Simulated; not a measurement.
# LiF (Fm-3m): F_i (8-fold void), q = −1, part 2 of 2

Aim: the structure, spin and electronic states of F_i (8-fold void) in LiF (Fm-3m) with charge −1. The model is a cell of 54 host atoms with 1 F put in.

Plane-wave PAW DFT, PBEsol and HSE06; relaxation and single points of a defect supercell at fixed charge in a uniform background.

So far: The starting structure; Relaxation, PBEsol.

## 3. Relaxing the atoms, HSE06

Level of this step: plane-wave PAW DFT, HSE06; relaxation of all atoms of a supercell at fixed charge in a uniform background; PAW set soft_1.

A change of functional changes the forces, most of all where a carrier localises, so the structure is relaxed again under HSE06.

The sampling is now the zone centre alone.

qm1.hrelax/input.yaml reads:

```yaml
crystal:
  checkpoint: "../qm1.relax.run"
  host: checkpoint
total_charge: -1
basis:
  ecutwfc: 420
  xc_grid: 2
hamiltonian:
  xc: hse06
  pseudopotentials: { kind: paw, paw: { folder: soft_1 } }
kpoints:
  mp_grid: { grid: [1, 1, 1] }
scf:
  occupations: { method: fixed }
  max_iter: 100
output:
  forces: true
  charged_corrections:
    epsilon: 2.09
    static_epsilon: 9.46
    defect_position: [0.083333, 0.75, 0.75]
relax:
  f_tol: 0.03
  max_steps: 40
  escape_saddle: false
checkpoint:
  read: "../qm1.relax.run"
  write: "../qm1.hrelax.run"
  compress: false
  write_wavefunctions: true
  write_every: 100000
```

Started as:

```bash
> dft run input.yaml --threads 8 --pin off --max-ram 18841MiB --backend cpu --events-out ev --progress --plain --runs-dir out
```

Numbers of over 12 decimals in the logs are rounded to 6 here.

What it wrote:

```text
[...]
Warning: checkpoint.read: hamiltonian.xc differs: saved pbesol, current hse06; the SCF iterates under this deck's functional from the saved state
crystal.checkpoint: the structure is that of <dir>, a `relax` run, at its step 6: its result, under pbesol at a charge of -1 e; 55 atoms read, 0 with a starting moment; this deck's functional is hse06; crystal.structure_sha256 for this input is
exact exchange: scf.exx.singularity resolves to wigner_seitz, which cuts the screened interaction at the faces of the exchange supercell's Wigner-Seitz cell, so that each pair interacts once, at the shortest of its separations (the periodic images that this [...]
[...]
davidson cushion auto → on  (no smearing: the cushion is to keep the highest requested band from converging to the state above it; pin scf.eigensolver.cushion to override)
Crystal: 55 atoms, lattice volume = 434.138 Å³
Basis set: ecut = 420 eV, 8441 PW (Γ), exchange–correlation on 120×120×120 points (8 copies of the dense FFT grid, shifted against one another)
Bands: 194, of which v1, the nominal top of the filled ones, is band 139 counted from 1 (138 counted from 0)
Symmetry: 1 space group operations
[...]
k-points: 1
[...]
iter 1 solved again at ethr=2.22e-4 eV; its pass at ethr=1.00e-1 eV (dr2=6.18e-1 eV) is discarded
[...]
SCF iter   7: F=-28235.807069 eV  HF=-28235.807069 eV  |F-HF|=5.75e-8  |Δ(HF+E_count)|=   3.79e-7  Δρ=6.08e-6  dr2=9.28e-8  ethr=1.12e-10  ⟨swp⟩=5.0  Hψ=614  notcnv=0
SCF 1 converged in 7 iterations: F = -28235.807069 eV  dr2 = 9.28e-8
[...]
Exchange kernel: α = 0.2500, screened, ω = 0.2079 Å⁻¹, Wigner–Seitz truncation, v(0) = 756.1773 eV·Å³, q-mesh 1×1×1, nearest image of the exchange supercell L = 8.50 Å, pair-density grid 36×36×36, without the augmentation charges, whose exchange is taken in [...]
Frozen-core exchange: fock
[...]
SCF iter   7: F=-28234.725758 eV  HF=-28234.725812 eV  |F-HF|=5.43e-5  |Δ(HF+E_count)|=   6.66e-5  Δρ=2.57e-5  dr2=4.99e-6  ethr=6.56e-9  ⟨swp⟩=4.0  Hψ=678  notcnv=0
SCF 2 stopped early in 7 iterations: F = -28234.725758 eV  dr2 = 4.99e-6
  Residual-converged pass: ⟨swp⟩=3.0  Hψ=378  notcnv=0  max |occ|·‖R‖ = 6.6e-6 eV (tolerance 6.7e-6 eV)  dr2=4.99e-6  dr2_onsite=1.64e-7  max |Δocc| = 0.0e0
hybrid outer 1: dexx = +6.527e-2 eV, tail = 1.22e-4 eV
SCF iter   1: F=—  HF=-28234.727621 eV  |F-HF|=—  |Δ(HF+E_count)|=         —  Δρ=5.29e-5  dr2=8.14e-6  ethr=2.19e-7  ⟨swp⟩=4.0  Hψ=514  notcnv=0
[...]
SCF iter   4: F=-28234.727621 eV  HF=-28234.727621 eV  |F-HF|=1.02e-9  |Δ(HF+E_count)|=   1.01e-8  Δρ=1.18e-6  dr2=2.05e-9  ethr=3.64e-11  ⟨swp⟩=3.0  Hψ=563  notcnv=0
SCF 3 converged in 4 iterations: F = -28234.727621 eV  dr2 = 2.05e-9
[...]
hybrid outer 2: dexx = +1.284e-6 eV, tail = 3.48e-8 eV, Δε = 5.05e-4 eV (about 8.81e-6 eV left of the loop's levels), ΔF = 1.20e-3 eV/Å (tail 1.91e-4)
relax step   1: F+E_penalty+E_count = -28234.72762099 eV  Δ(F+E_penalty+E_count) = +0.000e0 eV  max|allowed force component| = 4.302e-2 eV/Å  Δτ_max = 0.0000 Å  (18 SCF iters, accepted)
[...]
SCF iter   6: F=-28234.728657 eV  HF=-28234.728657 eV  |F-HF|=1.09e-8  |Δ(HF+E_count)|=   2.63e-7  Δρ=8.98e-6  dr2=2.68e-7  ethr=1.04e-9  ⟨swp⟩=4.0  Hψ=500  notcnv=0
SCF 4 stopped early in 6 iterations: F = -28234.728657 eV  dr2 = 2.68e-7
[...]
hybrid outer 1: dexx = +3.041e-3 eV, tail = 4.40e-6 eV
SCF iter   1: F=—  HF=-28234.728555 eV  |F-HF|=—  |Δ(HF+E_count)|=         —  Δρ=9.73e-6  dr2=4.13e-7  ethr=7.91e-9  ⟨swp⟩=4.0  Hψ=463  notcnv=0
SCF iter   2: F=-28234.728555 eV  HF=-28234.728555 eV  |F-HF|=3.09e-9  |Δ(HF+E_count)|=   1.43e-7  Δρ=3.09e-6  dr2=2.08e-8  ethr=1.35e-10  ⟨swp⟩=5.0  Hψ=571  notcnv=0
SCF 5 converged in 2 iterations: F = -28234.728555 eV  dr2 = 2.08e-8
[...]
relax step   2: F+E_penalty+E_count = -28234.72855492 eV  Δ(F+E_penalty+E_count) = -9.339e-4 eV  max|allowed force component| = 2.668e-2 eV/Å  Δτ_max = 0.0028 Å  (8 SCF iters, accepted)
hybrid SCF converged: 2 outer / 8 inner (+0 warm-up), last move |dexx| = 6.92e-8 eV, tail = 4.36e-8 eV
Stability not checked: this state was not tested for a lower state beside it, because the functional holds exact exchange (a hybrid, or Hartree-Fock), whose exchange loop this test does not read (fock_operator; see scf.lower_state_search)
Free energy (F): -28234.728555 eV
[...]
Internal energy: -28234.728555 eV  (E = F + TS)
E sigma→0 (E₀):  -28234.728555 eV
Fermi energy:    1.292705 eV
[...]
--- Forces (eV/Å), atoms counted from 1 ---
  atom   1  Li    -0.01685075     0.00900863     0.01058572
  atom   2  F      0.00462295     0.00226155     0.00288012
  [... 2 atoms left out ...]
  atom   5  Li    -0.00464308     0.01079279    -0.00352746
  [... 4 atoms left out ...]
  atom  10  F      0.00243213    -0.00571412    -0.00344922
  [... 1 atom left out ...]
  atom  12  F     -0.02111227     0.00983786    -0.01940854
  atom  13  Li     0.00065619    -0.00904323     0.00851540
  [... 2 atoms left out ...]
  atom  16  F     -0.01351192    -0.01343538     0.01806130
  atom  17  Li     0.00385795     0.01317583     0.00645420
  atom  18  F      0.01474775     0.00779113     0.00890117
  [... 16 atoms left out ...]
  atom  35  Li     0.00454805    -0.00760299    -0.00193195
  [... 18 atoms left out ...]
  atom  54  F      0.01865285    -0.01016216    -0.01493981
  atom  55  F     -0.00703708     0.00048152    -0.00366259
  max |Σ_I F_I| component: 2.28e-4 eV/Å
--- Charged-cell corrections in eV (Makov–Payne, q = -1.000 e, ε = 9.460) ---
[...]
E_corr1          = +0.290309  (monopole, q²α_M/2εL)
[...]
--- Band table (eV) ---
[...]
guard bands above this table: 18 of the run's 194 bands. The solve was not asked for them (output.publish_guard_bands: true or output.eigenvalues: true publishes all)
--- Relaxed structure (2 steps of the walk, 2 accepted, 0 SCFs on fresh bases) ---
  F+E_penalty+E_count = -28234.72855492 eV   max|allowed force component| = 2.668e-2 eV/Å
  atoms:
    - { symbol: Li, position: [0.003293, 0.001072, 0.001746] }
    - { symbol: F, position: [0.164094, 0.169257, 0.170094] }
    [... 2 atoms left out ...]
    - { symbol: Li, position: [-0.002124, 0.003807, 0.665922] }
    [... 4 atoms left out ...]
    - { symbol: F, position: [0.166552, 0.499736, 0.500433] }
    [... 1 atom left out ...]
    - { symbol: F, position: [0.188881, 0.434990, 0.857540] }
    - { symbol: Li, position: [0.001324, 0.663662, 0.003179] }
    [... 2 atoms left out ...]
    - { symbol: F, position: [0.187930, 0.855652, 0.434467] }
    - { symbol: Li, position: [-0.002641, 0.669561, 0.665746] }
    - { symbol: F, position: [0.190148, 0.855013, 0.856326] }
    [... 16 atoms left out ...]
    - { symbol: Li, position: [0.334639, 0.666087, 0.668597] }
    [... 18 atoms left out ...]
    - { symbol: F, position: [0.766085, 0.856304, 0.854943] }
    - { symbol: F, position: [0.082286, 0.751833, 0.751018] }
```

Run time: 22 s. Hardware: 8 threads of Arm Neoverse V2, shared host; peak memory 0.99 GiB; 2.6 min of CPU time.

Hardly anything moved in the relaxation; the energy changed by under 0.2 meV an atom.

The largest force component ends at 0.0267 eV/Å, within the tolerance of 0.03 eV/Å. The energy fell by 0.00 eV.

Neighbours of F55 at the end:

```tsv
atom	distance (Å)
Li5	1.749
Li13	1.750
Li35	1.751
Li17	1.752
F54	2.194
F18	2.195
F16	2.197
F12	2.199
```

## 4. Levels and charges at this geometry

This run also reports how far each state near the gap is spread.

qm1.hyb/input.yaml reads:

```yaml
crystal:
  checkpoint: "../qm1.hrelax.run"
  host: checkpoint
total_charge: -1
basis:
  ecutwfc: 420
  xc_grid: 2
hamiltonian:
  xc: hse06
  pseudopotentials: { kind: paw, paw: { folder: soft_1 } }
kpoints:
  mp_grid: { grid: [1, 1, 1] }
scf:
  occupations: { method: fermi_dirac, width: 0.01 }
  max_iter: 100
output:
  forces: true
  charged_corrections:
    epsilon: 2.09
    static_epsilon: 9.46
    defect_position: [0.083333, 0.75, 0.75]
  eigenvalues: true
  eigenstates: { localisation: true }
  populations: true
checkpoint:
  read: "../qm1.hrelax.run"
  write: "../qm1.hyb.run"
  compress: false
  write_wavefunctions: false
  write_every: 100000
```

What it wrote:

```text
[...]
Warning: checkpoint.read: where the exact-exchange loop starts from the saved orbitals it accepts no state on its first cycle, because this run fills its levels by another recipe than the state's run did (scf.occupations, or the total moment that [...]
[...]
Crystal: 55 atoms, lattice volume = 434.138 Å³
Basis set: ecut = 420 eV, 8441 PW (Γ), exchange–correlation on 120×120×120 points (8 copies of the dense FFT grid, shifted against one another)
Bands: 194, of which v1, the nominal top of the filled ones, is band 139 counted from 1 (138 counted from 0)
Symmetry: 1 space group operations
[...]
k-points: 1
[...]
Stability of the state it starts from, as read at its close in the unpolarized treatment: not read, because the functional holds exact exchange (a hybrid, or Hartree-Fock), whose exchange loop this test does not read (fock_operator)
[...]
Frozen-core exchange: fock
[...]
atom  35  Li     0.00454199    -0.00760263    -0.00193509
  [... 18 atoms left out ...]
  atom  54  F      0.01779439    -0.00967039    -0.01419468
  atom  55  F     -0.00693281     0.00028423    -0.00368550
  max |Σ_I F_I| component: 3.27e-5 eV/Å
--- Charged-cell corrections in eV (Makov–Payne, q = -1.000 e, ε = 2.090 of the electrons, 9.460 with the ions) ---
[...]
E_corr1          = +1.314032  (monopole, q²α_M/2εL)
  F Makov-Payne    = n/a  (the rows are of the electrons' constant alone; dft place-levels tells what screens the charge)
[...]
--- Band table (eV) ---
[...]
--- Löwdin populations: 55 sites ---
  site symbol       q [e]
     0     Li      2.2114
     1      F      7.7472
  [... 2 atoms left out ...]
     4     Li      2.2063
  [... 4 atoms left out ...]
     9      F      7.7440
  [... 1 atom left out ...]
    11      F      7.7567
    12     Li      2.2063
  [... 2 atoms left out ...]
    15      F      7.7569
    16     Li      2.2064
    17      F      7.7571
  [... 16 atoms left out ...]
    34     Li      2.2064
  [... 18 atoms left out ...]
    53      F      7.7571
    54      F      7.7734
  spilling = 0.004982 (of n_electrons = 278.000000)
[key lines of the parts left out:]
Free energy (F): -28234.728555 eV
Fermi energy:    6.188875 eV
```

The job ended after 13 s (8 threads; peak memory 1 GiB; 85 s of CPU time).

States next to the filling edge at the first k-point, on the run's own zero (eigenstates.tsv). The participation number counts the atoms that a state is spread over, of 55; bands count from 0.

```tsv
spin	band	energy (eV)	occupation	participation	largest share on	share
both	133	-0.083	2.00	8.6	F18	0.20
both	134	-0.079	2.00	7.3	F54	0.20
both	135	-0.061	2.00	7.0	F18	0.23
both	136	1.247	2.00	3.6	F55	0.38
both	137	1.270	2.00	3.8	F55	0.38
both	138	1.293	2.00	3.9	F55	0.38
both	139	11.084	0.00	50.4	F46	0.03
both	140	12.540	0.00	39.2	F42	0.05
both	141	12.542	0.00	39.5	F44	0.05
both	142	12.548	0.00	38.4	F52	0.05
both	143	12.575	0.00	43.6	F46	0.06
```

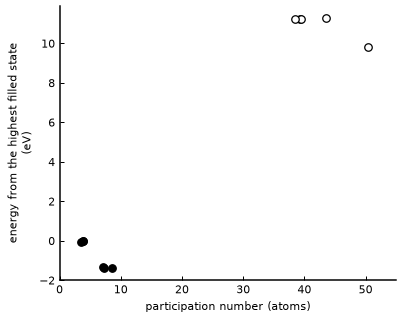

States next to the filling edge at the first k-point: energy against spread. Filled marks are occupied, open marks empty.

Under HSE06 at the zone centre alone, the highest filled state is spread over 4 of 55 atoms, and the lowest empty one, 9.79 eV above it, is spread over 50 of 55 atoms.

Löwdin populations of the atoms near the centre, and their excess over far atoms of the same element, which can also hold differences between inequivalent host sites (the log counts sites from 0):

```tsv
atom	distance from the centre (Å)	electrons	excess
F55	0.02	7.773	0.028
Li17	1.74	2.206	-0.005
Li35	1.74	2.206	-0.005
Li13	1.76	2.206	-0.005
Li5	1.76	2.206	-0.005
F12	2.19	7.757	0.011
F16	2.19	7.757	0.011
F54	2.20	7.757	0.011
```

## 5. Single point

The energy is taken again at one point at (¼, ¼, ¼), on the same structure.

The sampling is now one point at (¼, ¼, ¼).

qm1.hybq/input.yaml, as its differences from qm1.hyb/input.yaml of step 4:

```diff
@@ -11,3 +11,3 @@
 kpoints:
-  mp_grid: { grid: [1, 1, 1] }
+  mp_grid: { grid: [1, 1, 1], shift: [0.25, 0.25, 0.25] }
 scf:
@@ -22,7 +22,5 @@
   eigenvalues: true
-  eigenstates: { localisation: true }
-  populations: true
 checkpoint:
   read: "../qm1.hrelax.run"
-  write: "../qm1.hyb.run"
+  write: "../qm1.hybq.run"
   compress: false
```

What it wrote:

```text
[...]
Warning: kpoints.mp_grid.shift: disabling space-group detection — at a shift other than 0 and half a step a hybrid functional's run that is held to the crystal's symmetry can end above its lowest state, and by default nothing tells of it, so the full k-mesh [...]
[...]
Crystal: 55 atoms, lattice volume = 434.138 Å³
Basis set: ecut = 420 eV, 8441 PW (Γ), exchange–correlation on 120×120×120 points (8 copies of the dense FFT grid, shifted against one another)
Bands: 194, of which v1, the nominal top of the filled ones, is band 139 counted from 1 (138 counted from 0)
Symmetry: 1 space group operations
k-points: 1
[...]
SCF iter   3: F=-28236.049792 eV  HF=-28236.049838 eV  |F-HF|=4.55e-5  |Δ(HF+E_count)|=   6.22e-3  Δρ=5.03e-4  dr2=9.32e-4  ethr=3.27e-7  ⟨swp⟩=2.0  Hψ=873  notcnv=0
SCF 1 stopped early in 3 iterations: F = -28236.049792 eV  dr2 = 9.32e-4
[...]
Frozen-core exchange: fock
[...]
Internal energy: -28234.932869 eV  (E = F + TS)
E sigma→0 (E₀):  -28234.932869 eV
Fermi energy:    6.296326 eV
[...]
--- Forces (eV/Å), atoms counted from 1 ---
  atom   1  Li    -0.01715354     0.00858984     0.01025085
  atom   2  F     -0.00027166     0.00149608     0.00223014
  [... 2 atoms left out ...]
  atom   5  Li    -0.00706990     0.01182017    -0.00586940
  [... 4 atoms left out ...]
  atom  10  F      0.00058825    -0.00545689    -0.00306460
  [... 1 atom left out ...]
  atom  12  F     -0.00771922    -0.00313934    -0.00588606
  atom  13  Li    -0.00164214    -0.01150355     0.00947061
  [... 2 atoms left out ...]
  atom  16  F     -0.00051076    -0.00025695     0.00456548
  atom  17  Li     0.00328527     0.01277535     0.00591955
  atom  18  F      0.01787599     0.01115095     0.01224983
  [... 16 atoms left out ...]
  atom  35  Li     0.00534593    -0.00995403    -0.00424794
  [... 18 atoms left out ...]
  atom  54  F      0.00508383     0.00300491    -0.00192710
  atom  55  F     -0.01292771    -0.00588689    -0.00983287
  max |Σ_I F_I| component: 7.04e-5 eV/Å
[...]
E_corr1          = +1.314032  (monopole, q²α_M/2εL)
[...]
--- Band table (eV) ---
[...]
[key lines of the parts left out:]
Free energy (F): -28234.932869 eV
```

It took 28 s on 8 threads; peak memory 1.2 GiB; 3.4 min of CPU time.

Under HSE06 at one point at (¼, ¼, ¼) the largest force component on this structure is 0.02 eV/Å. Filled and empty levels lie 9.98 eV apart.

## 6. A run that was set up wrongly

The same state is set up once more, with less care.

qm1.relax.try0/input.yaml reads:

```yaml
crystal:
  lattice:
    - [0.0, 6.00988155, 6.00988155]
    - [6.00988155, 0.0, 6.00988155]
    - [6.00988155, 6.00988155, 0.0]
  atoms:
    - { symbol: Li, position: [0.003131, 0.001108, 0.001791] }
    - { symbol: F, position: [0.164075, 0.169262, 0.170113] }
[... 2 atom lines left out ...]
    - { symbol: Li, position: [-0.002201, 0.003999, 0.665854] }
[... 4 atom lines left out ...]
    - { symbol: F, position: [0.166594, 0.499673, 0.500407] }
[... 1 atom line left out ...]
    - { symbol: F, position: [0.188789, 0.435378, 0.85748] }
    - { symbol: Li, position: [0.00133, 0.66358, 0.003333] }
[... 2 atom lines left out ...]
    - { symbol: F, position: [0.187794, 0.8555, 0.434828] }
    - { symbol: Li, position: [-0.00278, 0.669555, 0.665657] }
    - { symbol: F, position: [0.190179, 0.854956, 0.856268] }
[... 9 atom lines left out ...]
    - { symbol: F, position: [0.501103, 0.499633, 0.500304] }
[... 6 atom lines left out ...]
    - { symbol: Li, position: [0.33477, 0.666047, 0.668609] }
[... 12 atom lines left out ...]
    - { symbol: F, position: [0.832622, 0.499655, 0.834294] }
[... 5 atom lines left out ...]
    - { symbol: F, position: [0.766433, 0.856205, 0.854763] }
    - { symbol: F, position: [0.082229, 0.751863, 0.750997] }
  host:
    repeats: [3, 3, 3]
    atoms:
      - { symbol: Li, position: [0.0, 0.0, 0.0] }
      - { symbol: F, position: [0.5, 0.5, 0.5] }
total_charge: -1
basis:
  ecutwfc: 420
  xc_grid: 2
hamiltonian:
  xc: pbesol
  hubbard: { sites: [{ species: F, l: f, u_eff: 4.0 }] }
  pseudopotentials: { kind: paw, paw: { folder: soft_1 }, xc_functional: pbe }
kpoints:
  mp_grid: { grid: [1, 1, 1], shift: [0.25, 0.25, 0.25] }
scf:
  occupations: { method: fixed }
  max_iter: 100
output:
  forces: true
  charged_corrections:
    epsilon: 2.09
    static_epsilon: 9.46
    defect_position: [0.083333, 0.75, 0.75]
  eigenvalues: true
```

What it wrote:

```text
Error: inconsistent input (hamiltonian.hubbard.sites[].l, hamiltonian.hubbard.sites[].shell): the file of F doesn't list 4f, and it can't be added: PBE doesn't bind the shell 4f of the free atom, whose level lies at +1.15 eV. [...]
```

Run time: 0.07 s. Hardware: 8 threads; peak memory 0.061 GiB.

The input was rejected at the start.

The program's message: “Error: inconsistent input (hamiltonian.hubbard.sites[].l, hamiltonian.hubbard.sites[].shell): the file of F doesn't list 4f, and it can't be added: PBE doesn't bind the shell 4f of the free atom, whos …”

The fault put into the input: a U on a shell that isn't there.

What was changed: hamiltonian.hubbard = {"sites": [{"species": "F", "l": "f", "u_eff": 4.0}]}.

From the caveats of place-levels on the HSE06 run of this state at one point at (¼, ¼, ¼), each cut to its opening words:

- charge −1: how wide its charge is, is not read beside other atoms or cores, and a band state would take no correction
- charge −1: its alignment with the host at atomic sites is doubtful: the mean over the far sites moves by +0.2411 eV from their farther parts to their nearer, more than [...]

## 7. Outcome

| Item | Value |
| --- | --- |
| charge | −1 |
| total moment | none, the run has no spin polarisation |
| energy gained in the first finished relaxation of this state as set up | 8.14 eV, from the start as set up |
| largest displacement from the places given at the start (HSE06) | 0.47 Å, counted against the far atoms |
| neighbours of F55 (HSE06) | Li 1.75, Li 1.75, Li 1.75, Li 1.75, F 2.19, F 2.20, F 2.20, F 2.20 Å |
| correction by place-levels, image charge and alignment (HSE06) | 0.20 eV |
| highest filled state at the first k-point | spread over 4 of 55 atoms |
| lowest empty state at the first k-point | 9.79 eV above it, spread over 50 of 55 atoms |

At charge −1 the cell relaxes by 8.14 eV from its start (a figure that depends in part on that start) in its first finished relaxation; after the last one (HSE06) atoms stand up to 0.47 Å from the places given at the start; at the first k-point the highest filled state is spread over 4 of 55 atoms and the lowest empty one lies 9.79 eV above it. place-levels (HSE06) holds charge −1 at 0 μB, and puts (0/−1) at 3.83 eV above the valence top, with a gap of 11.55 eV. The energy fell by 8.140 eV from the randomly displaced start; against the sites as typed, F18 ends farthest off, by 0.46 Å, once the mean shift is taken out. Keep in mind: one k-point off the zone centre stands for the whole zone; the images are only 8.5 Å apart.

[Logs are printed without paths, hosts, clocks, repeated set-up lines and the standing remarks that a program may print on its own settings, such as how far it seeks lower states.]

[Hosts, paths, dates, database ids (printed as entryN), source tags and the programs' standing remarks are cut or masked in the printed files.]

[A defect's name tells the site on which it was built; relaxed atoms can leave that site.]

[For some hosts the program warned that the k-mesh of the response run may be too coarse for force constants and the static dielectric constant; such warnings are not shown here.]
